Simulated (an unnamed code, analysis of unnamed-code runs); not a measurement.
# Sr_i (6-fold void) (+1) in a 56-atom cell of SrAl2S4 (Cccm), part 2 of 2

Aim: the structure, spin and electronic states of Sr_i (6-fold void) in SrAl2S4 (Cccm) with charge +1. The model is a cell of 56 host atoms with 1 Sr put in.

unnamed code; plane-wave PAW DFT, PBEsol; relaxation and single points of a defect supercell at fixed charge in a uniform background.

So far: The structure; Geometry, PBEsol.

## 2. Geometry, PBEsol (continued)

Level of this step: plane-wave PAW DFT, PBEsol; relaxation of all atoms of a defect supercell at fixed charge in a uniform background (unnamed code).

The steps of the relaxation:

```
step  energy less that of the first step (eV)  largest force component (eV/Å)
   1                                   0.0000                          2.5375
   2                                  -1.2722                          1.3392
   3                                  -1.9220                          0.6530
   4                                  -2.0758                          0.2424
   5                                  -2.0976                          0.0399
   6                                  -2.1014                          0.0051
```

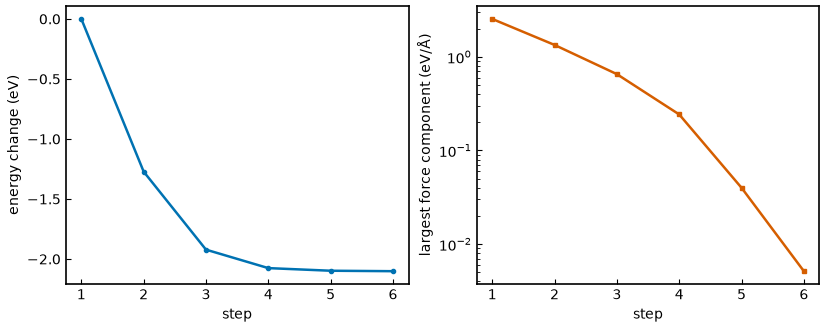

Energy and largest force along the relaxation.

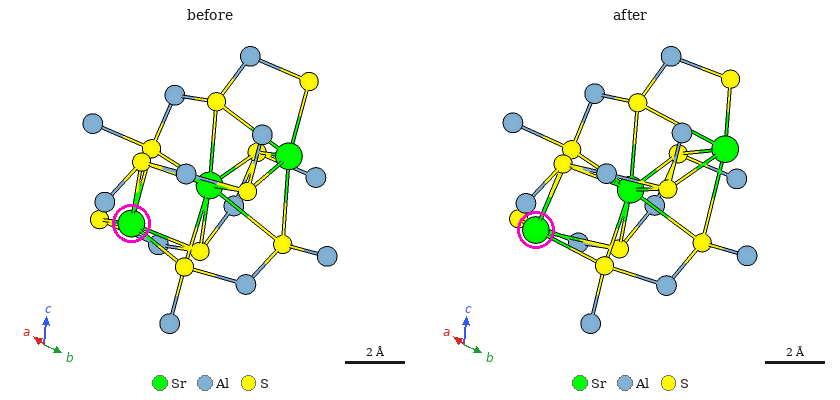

Before and after: the atoms that start within 5 Å of the centre. Sr2, which moves most, is ringed if it is among them.

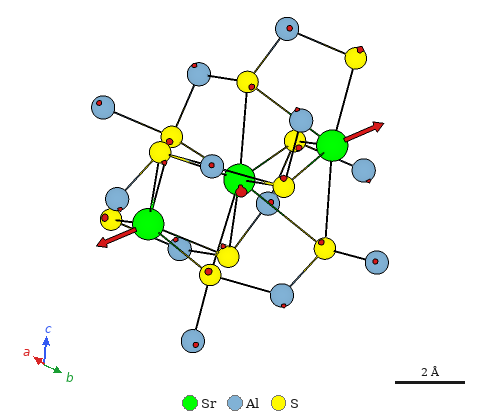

Displacements in the relaxation from the typed sites near the centre, exaggerated, the mean shift taken out; the longest in the cell stands for 0.61 Å.

The atoms that moved most (Å, from the sites as typed, ahead of the random displacement, the mean shift of all atoms taken out):

```csv
atom,dx,dy,dz,length
Sr2,-0.606,0.000,-0.005,0.606
Sr3,0.604,0.001,-0.005,0.604
Sr57,0.000,0.000,0.289,0.289
S31,0.058,0.012,-0.093,0.111
S26,-0.058,-0.012,-0.094,0.111
S34,-0.017,-0.021,-0.098,0.102
S39,-0.058,0.012,0.083,0.102
S38,0.017,0.021,-0.098,0.102
```

The largest force component ends at 0.0051 eV/Å, within the tolerance of 0.01 eV/Å. The energy fell by 2.10 eV, counted from the randomly displaced start.

Neighbours of Sr57 at the end:

```csv
atom,distance (Å)
S46,3.062
S42,3.062
S44,3.062
S45,3.062
S34,3.111
S30,3.111
S38,3.111
S27,3.111
```

## 3. Single point

This run also reports how far each state near the gap is spread, and the spin density at the nuclei.

The input, qp1_M1.point/input.yaml:

```yaml
crystal:
  checkpoint: "../qp1_M1.relax_smeared.run"
  host: checkpoint
total_charge: 1
basis:
  ecutwfc: 420
  xc_grid: 2
hamiltonian:
  xc: pbesol
kpoints:
  mp_grid: { grid: [1, 1, 1] }
magnetization:
  spin_polarized: true
  initial_magnetization: 1
  spin_locking: { lock_magnetization: hard }
scf:
  occupations: { method: fermi_dirac, width: 0.01 }
  max_iter: 80
output:
  forces: true
  eigenvalues: true
  charged_corrections:
    epsilon: [5.15, 4.65, 4.64]
    static_epsilon: [9.32, 8.46, 7.92]
    defect_position: [0.110877, 0.110877, 0.889123]
  eigenstates: { localisation: true }
  populations: true
  efg: {}
  band_densities: [{ bands: [v1, v1] }, { bands: [c1, c1] }]
  write_density: true
  write_potential: true
  volumetric_format: npy
  elf: true
checkpoint:
  read: "../qp1_M1.relax_smeared.run"
  write: "../qp1_M1.point.run"
  compress: false
  write_wavefunctions: false
  write_every: 100000
```

Command:

```
$ dft run input.yaml --threads 4 --pin off --max-ram 7536MiB --backend cpu --events-out ev --progress --plain --runs-dir out
```

Numbers of over 12 decimals in the logs are rounded to 6 here.

The log of the run:

```text
[...]
crystal.checkpoint: the structure is that of <dir>, a `relax` run, at its step 6: its result, under pbesol at a charge of 1 e; 57 atoms read, 0 with a starting moment; crystal.structure_sha256 for this input is
Sr: output.efg is read without spin–orbit coupling, which moves field gradients at and beside such atoms by some per cent and up to a factor of two; PAW files take it under magnetization.noncollinear and magnetization.spin_orbit
[...]
Crystal: 57 atoms, lattice volume = 1277.713 Å³
Basis set: ecut = 420 eV, 24919 PW (Γ), exchange–correlation on 200×162×160 points (8 copies of the dense FFT grid, shifted against one another)
Bands: 222, of which v1, the nominal top of the filled ones, is band 165 counted from 1 (164 counted from 0)
Symmetry: 1 space group operations
[...]
k-points: 1
[...]
Stability of the state it starts from, as read at its close in the collinear treatment: not read negative (Ritz values of 1 − χ₀K, real part plus size of imaginary part, from 1.1 to 1.4, by its mixing steps under no symmetry); [...]
Starting moments: Σ|m| = 1 μB on 57 of 57 sites; this step starts from the density that it was given
[...]
SCF iter   1: F=—  HF=-68229.414451 eV  |F-HF|=—  |Δ(HF+E_count)|=         —  Δρ=5.25e-7 (↑5.25e-7 ↓5.03e-7)  dr2=2.79e-8  dr2_m=1.36e-10  M=1.000 μB ∫|m|=1.110 μB  β_m=0.30  ethr=2.69e-11  ⟨swp⟩=5.0  Hψ=1115  notcnv=0
[...]
SCF iter   2: F=-68229.414451 eV  HF=-68229.414451 eV  |F-HF|=1.39e-8  |Δ(HF+E_count)|=   5.89e-9  Δρ=3.80e-7 (↑3.80e-7 ↓3.68e-7)  dr2=1.40e-8  dr2_m=6.47e-11  M=1.000 μB ∫|m|=1.110 μB  ethr=8.49e-12  ⟨swp⟩=7.5  Hψ=2196  notcnv=0
SCF 1 converged in 2 iterations: F = -68229.414451 eV  dr2 = 1.40e-8
[...]
SCF converged after 2 iterations
[...]
Magnetization: 1.0000 μB (165.0000 up, 164.0000 down)
Absolute magnetization: 1.1085 μB (∫|ρ↑−ρ↓|, with the PAW one-centre terms)
[...]
Per-site moments (μB) at R_I (Å): [(0.00197369, 1.255927), (0.062756, 1.219128), (0.062789, 1.219261), [... 54 left out ...]
Free energy (F): -68229.414451 eV
[...]
Internal energy: -68229.414451 eV  (E = F + TS)
E sigma→0 (E₀):  -68229.414451 eV
Fermi energy:    8.101288 (↑ 8.216655, ↓ 6.528839) eV
[...]
--- Forces (eV/Å), atoms counted from 1 ---
  atom   1  Sr     0.00035500    -0.00164950    -0.00077965
  atom   2  Sr     0.00512225     0.00080031     0.00057670
  [... 6 atoms left out ...]
  atom   9  Al    -0.00118545    -0.00127308     0.00043668
  [... 17 atoms left out ...]
  atom  27  S     -0.00043896    -0.00085316    -0.00061380
  [... 2 atoms left out ...]
  atom  30  S     -0.00013451     0.00074661    -0.00072684
  [... 3 atoms left out ...]
  atom  34  S      0.00042118     0.00076598     0.00173922
  [... 3 atoms left out ...]
  atom  38  S     -0.00053421    -0.00036978     0.00117571
  [... 3 atoms left out ...]
  atom  42  S      0.00204202     0.00041623    -0.00065913
  [... 1 atom left out ...]
  atom  44  S     -0.00116356     0.00012097    -0.00060653
  atom  45  S     -0.00179458     0.00001828     0.00008626
  atom  46  S      0.00155161    -0.00024612     0.00019944
  [... 10 atoms left out ...]
  atom  57  Sr    -0.00069065     0.00000423    -0.00023414
  max |Σ_I F_I| component: 5.44e-6 eV/Å
--- PAW observables at the nuclei: V_zz in 10²¹ V/m², potentials from the cell's mean, atoms counted from 1 ---
  [... 16 lines on atoms farther from the defect left out ...]
  atom   9  Al V_zz =    -1.195831   η = 0.4144   by run symmetry: allowed
            electrostatic potential = -1226.869824 V   contact ρ = 10041.440340 e/Å³   contact ρ_s (e/Å³): all electrons +0.144514, valence +0.146212
  [... 34 lines on atoms farther from the defect left out ...]
  atom  27  S  V_zz =    -4.729494   η = 0.6448   by run symmetry: allowed
[...]
atom  30  S  V_zz =    -4.729401   η = 0.6454   by run symmetry: allowed
[...]
atom  34  S  V_zz =    -4.730267   η = 0.6440   by run symmetry: allowed
[...]
atom  38  S  V_zz =    -4.730149   η = 0.6441   by run symmetry: allowed
[...]
atom  42  S  V_zz =    -4.817026   η = 0.5576   by run symmetry: allowed
[...]
atom  44  S  V_zz =    -4.815315   η = 0.5572   by run symmetry: allowed
[...]
atom  45  S  V_zz =    -4.816755   η = 0.5574   by run symmetry: allowed
[...]
atom  46  S  V_zz =    -4.817430   η = 0.5575   by run symmetry: allowed
[...]
atom  57  Sr V_zz =    +2.812600   η = 0.5950   by run symmetry: allowed
[...]
F Makov-Payne    = n/a  (the rows are of the electrons' constant alone; dft place-levels tells what screens the charge)
[...]
--- Band table (eV) ---
[...]
--- Löwdin populations: 57 sites ---
  site symbol       q [e]    m [muB]
     0     Sr      8.3125     0.0054
     1     Sr      8.4331     0.1368
  [... 6 atoms left out ...]
     8     Al      2.4942     0.0197
  [... 17 atoms left out ...]
    26      S      6.5884    -0.0011
  [... 2 atoms left out ...]
    29      S      6.5883    -0.0011
  [... 3 atoms left out ...]
    33      S      6.5884    -0.0011
  [... 3 atoms left out ...]
    37      S      6.5885    -0.0011
  [... 3 atoms left out ...]
    41      S      6.5886    -0.0008
  [... 1 atom left out ...]
    43      S      6.5886    -0.0008
    44      S      6.5886    -0.0008
    45      S      6.5886    -0.0008
  [... 10 atoms left out ...]
    56     Sr      8.3910     0.0686
  spilling = 0.013434 (of n_electrons = 329.000000)
--- Band densities, each state counted as filled ---
  window                                       electrons  max residual (eV)  cut levels
  bands: [v1, v1]                    1.000000 + 1.000000             2.4e-5           0
  bands: [c1, c1]                    1.000000 + 1.000000             2.8e-5           0
```

The job ended after 18 s (4 threads of Arm Neoverse V2, shared host; peak memory 2 GiB).

From eigenstates.tsv, first k-point; energies on the run's zero. The participation number counts the atoms that a state is spread over, of 57; bands count from 0.

```csv
spin,band,energy (eV),occupation,participation,largest share on,share
down,158,4.479,1.00,41.4,S49,0.03
down,159,4.558,1.00,37.2,S56,0.03
down,160,4.623,1.00,37.0,S36,0.04
down,161,4.662,1.00,37.6,S51,0.03
down,162,4.679,1.00,37.6,S29,0.03
down,163,4.691,1.00,37.5,S36,0.04
down,164,8.364,0.00,17.5,Sr57,0.13
down,165,8.613,0.00,37.3,Sr6,0.07
down,166,8.706,0.00,51.2,Sr5,0.04
down,167,8.886,0.00,40.0,Sr8,0.06
down,168,8.926,0.00,46.8,Al16,0.04
up,159,4.555,1.00,37.2,S56,0.03
up,160,4.620,1.00,37.0,S36,0.04
up,161,4.659,1.00,37.6,S51,0.03
up,162,4.677,1.00,37.6,S29,0.03
up,163,4.688,1.00,37.5,S36,0.04
up,164,7.839,1.00,10.3,Sr57,0.18
up,165,8.594,0.00,37.7,Sr6,0.07
up,166,8.688,0.00,53.3,Sr5,0.04
up,167,8.834,0.00,40.3,Sr8,0.06
up,168,8.910,0.00,46.7,Al16,0.04
up,169,8.938,0.00,47.5,Al22,0.03
```

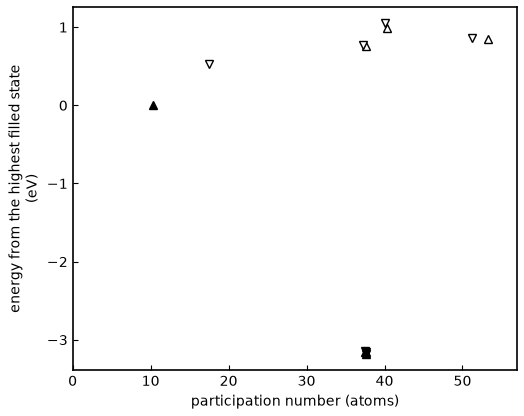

States next to the filling edge at the first k-point: energy against spread. Filled marks are occupied, open marks empty; triangles up and down are the spins.

Under PBEsol at the zone centre alone, the highest filled state is spin up, spread over 10 of 57 atoms, and the lowest empty one, 0.52 eV above it, is spin down, spread over 17 of 57 atoms.

Löwdin populations of the atoms near the centre, and their excess over far atoms of the same element, which can also hold differences between inequivalent host sites (the log counts sites from 0):

| atom | distance from the centre (Å) | electrons | excess |
| --- | --- | --- | --- |
| Sr57 | 0.29 | 8.391 | 0.082 |
| S27 | 2.88 | 6.588 | 0.029 |
| S30 | 2.88 | 6.588 | 0.029 |
| S45 | 2.99 | 6.589 | 0.029 |
| S46 | 2.99 | 6.589 | 0.029 |
| S42 | 3.16 | 6.589 | 0.029 |
| S44 | 3.16 | 6.589 | 0.029 |
| S38 | 3.35 | 6.588 | 0.029 |

The largest moments in the atoms' spheres: Sr57 0.09, Sr3 0.06, Sr2 0.06, Al22 0.00, Al18 0.00, Al9 0.00 μB.

Isotropic hyperfine couplings from the contact spin densities (Fermi contact term with core polarisation, no dipolar part), the largest:

| atom | isotope | distance from the centre (Å) | contact spin density (e/Å³) | A (MHz) |
| --- | --- | --- | --- | --- |
| Sr2 | 87Sr | 3.58 | 3.26 | -93.8 |
| Sr3 | 87Sr | 3.57 | 3.25 | -93.6 |
| Sr57 | 87Sr | 0.29 | 2.03 | -58.4 |
| Al22 | 27Al | 3.87 | 0.145 | 25.0 |
| Al18 | 27Al | 3.87 | 0.145 | 25.0 |
| Al9 | 27Al | 3.44 | 0.145 | 25.0 |
| Al16 | 27Al | 3.45 | 0.144 | 24.9 |
| S55 | 33S | 5.02 | 0.259 | 13.2 |
| S50 | 33S | 5.51 | 0.259 | 13.2 |
| S56 | 33S | 5.03 | 0.259 | 13.2 |

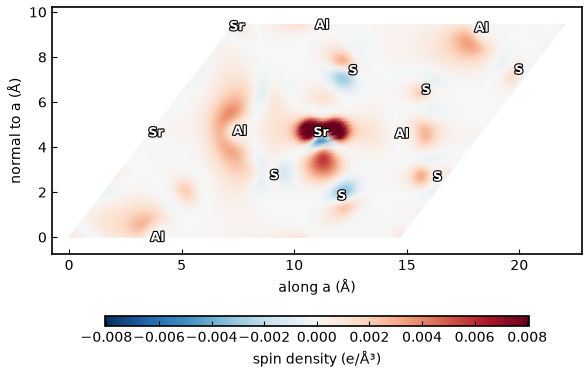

Spin density in the ac plane at fractional y = 0.111, through the centre, with atoms of Sr and Al and S within 0.45 Å of it.

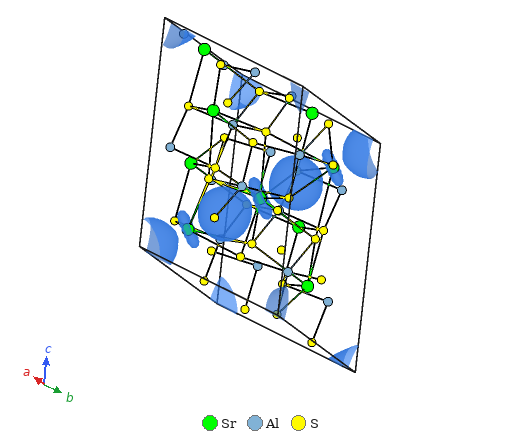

Surface of spin density = 0.0076 e/Å³, which holds about 50 % of the integral of its size. Bonds to atoms that aren't drawn are left out.

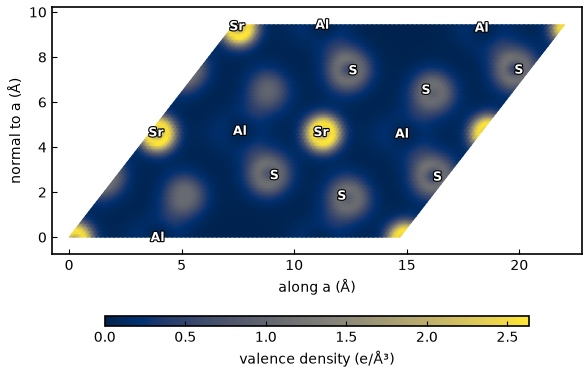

Valence density in the ac plane at fractional y = 0.111, through the centre, with atoms of Sr and Al and S within 0.45 Å of it. It is the smooth field of the valence electrons, not physical close to the nuclei.

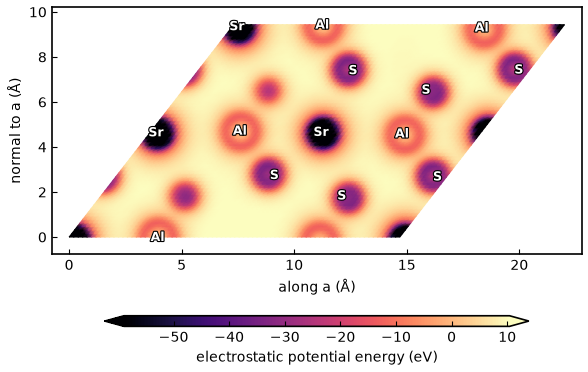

Electrostatic potential energy in the ac plane at fractional y = 0.111, through the centre, with atoms of Sr and Al and S within 0.45 Å of it. With pseudopotentials it is smooth inside the atoms' cores, unlike the true potential.

From the caveats of place-levels on the PBEsol run of this state at the zone centre alone, each cut to its opening words:

- charge +1 (1 μB): it parts from the run at its places by a charge that spreads by about 3.9 Å along one vector (1.6 Å or more is wide), by its potential at epsilon [5.15, 4.65, [...]
- charge +1 (1 μB): its only k-point is the zone centre, where a defect's energies can be off by tenths of an eV or more
- charge +1 (1 μB): its displacements don't fall off away from the defect: farther atoms stand 0.076 Å off the host's places

## 4. Results

```json
{"charge": "+1", "total moment": "1.00 μB, locked in the input", "energy gained in the first finished relaxation of this state as set up": "2.10 eV, from the start as set up", "largest displacement from the places given at the start": "0.61 Å", "neighbours of Sr57": "S 3.06, S 3.06, S 3.06, S 3.06, S 3.11, S 3.11, S 3.11, S 3.11 Å", "correction by place-levels, image charge and alignment (PBEsol)": "0.51 eV", "highest filled state at the first k-point": "spin up, spread over 10 of 57 atoms", "lowest empty state at the first k-point": "0.52 eV above it, spin down, spread over 17 of 57 atoms", "largest contact hyperfine coupling": "-94 MHz (87Sr, Sr2)"}
```

What this shows: At charge +1 the cell relaxes by 2.10 eV from its start (a figure that depends in part on that start) in its first finished relaxation; after the last one (PBEsol) atoms stand up to 0.61 Å from the places given at the start; at the first k-point the highest filled state is spread over 10 of 57 atoms and the lowest empty one lies 0.52 eV above it. place-levels (PBEsol) holds charge +1 at 1 μB, and puts (+2/+1) at 2.49 eV above the valence top, with a gap of 3.80 eV. The energy fell by 2.101 eV from the randomly displaced start; against the sites as typed, Sr2 ends farthest off, by 0.61 Å, once the mean shift is taken out. Against a neutral run at the same places, place-levels reads the difference in charge as wide (3.86 Å where it is widest against the cell, wide from 1.60 Å); the carrier so read can be that of either run. Keep in mind: sampling at the zone centre alone can move energies of charged and open-shell states by tenths of an eV or more in cells of this size; PBEsol makes the gap too small and tends to spread out bound carriers.

[Logs are printed without paths, hosts, clocks, repeated set-up lines and the standing remarks that a program may print on its own settings, such as how far it seeks lower states.]

[Hosts, paths, dates, database ids (printed as entryN), source tags and the programs' standing remarks are cut or masked in the printed files.]

[A defect's name tells the site on which it was built; relaxed atoms can leave that site.]

[For some hosts the program warned that the k-mesh of the response run may be too coarse for force constants and the static dielectric constant; such warnings are not shown here.]
